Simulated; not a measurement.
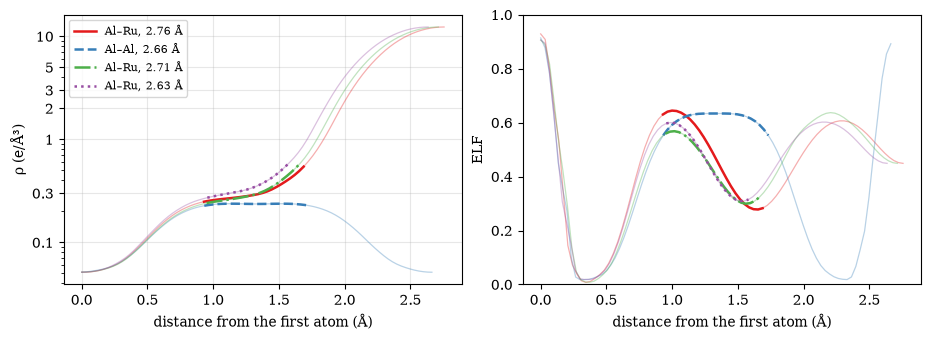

Al2Ru. Valence electron density and electron localisation function along straight lines between neighbouring atoms. Thin, pale parts lie inside the atomic spheres.

Space group Fddd; a structure from a database of computed crystals, not necessarily the ambient phase; computed pressure about −7 GPa in this cell; computed without spin polarisation; PAW files of the earlier set (soft_1).

Theory: DFT PBE, scalar-relativistic, plane waves, PAW.

In a PAW calculation such maps are meaningful between the atoms, not at the nuclei.

Compare the contacts.

Answer. Al–Ru (2.76 Å): the density is about 0.3 e/Å³ at the midpoint; the ELF is about 0.40 at the midpoint.
Al–Al (2.66 Å): ρ is about 0.24 e/Å³ halfway; the ELF peaks at about 0.65 between the atoms.
Al–Ru (2.71 Å): ρ at the midpoint is about 0.3 e/Å³; the ELF is about 0.40 at the midpoint (no localised pair shows between them).
Al–Ru (2.63 Å): ρ at the midpoint is about 0.35 e/Å³; the ELF is about 0.40 at the midpoint.

Run time: the PBE single point behind this (6 atoms in its input) took 7.2 s of wall time on 4 threads of Intel Xeon Platinum 8259CL (Skylake/Cascade Lake), with a peak memory of 0.68 GiB. The host was shared, and the program was a development build.
